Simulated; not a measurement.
# Neighbours in Y₂V₂O₇, shell by shell

Y₂V₂O₇ in the cubic space group Fd3̄m, with a = 9.996 Å. This is the relaxed structure, by r²SCAN.

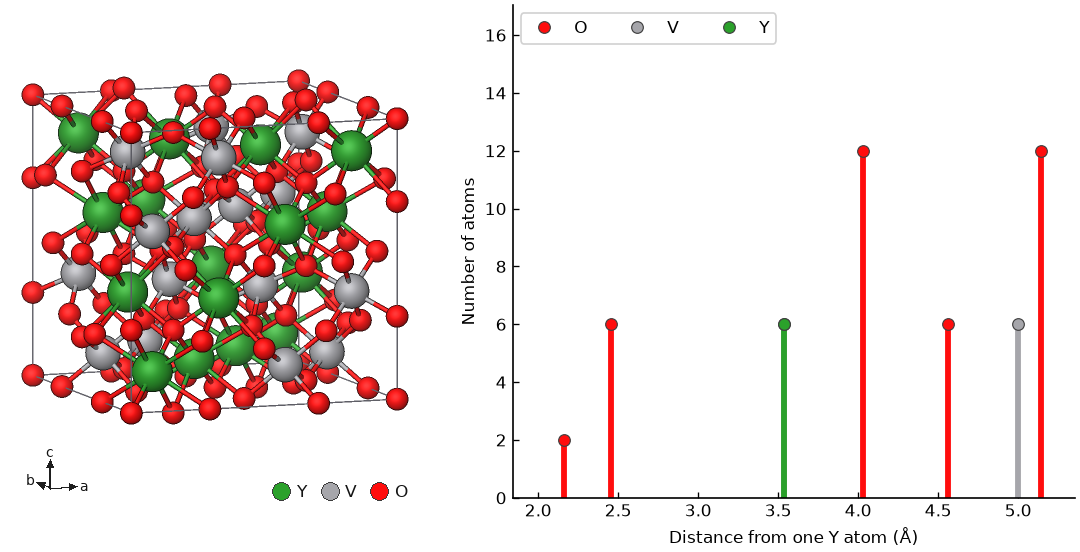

Counting outward from one Y, the atoms come in shells: 2 O at 2.16 Å, 6 O at 2.45 Å, 6 V at 3.53 Å and 6 Y at 3.53 Å. A pair distribution function has its peaks at these distances, each broadened by the atoms' motion. The nearest other Y atoms lie 3.53 Å away, 1.63 times as far as the first shell.

```
distance (Å)  element  atoms
       2.164        O      2
       2.455        O      6
       3.534        V      6
       3.534        Y      6
       4.030        O     12
       4.559        O      6
       4.998        V      6
       5.144        O     12
```

The structure is taken as given: this run doesn't tell whether it is the form that the compound takes at room conditions.

The run (cell relaxation, r2SCAN, spin-polarised, Y2V2O7, 22 atoms, k-mesh 7×7×7, cutoff 500 eV) took 12 min on 4 threads of Arm Neoverse N1, shared host.
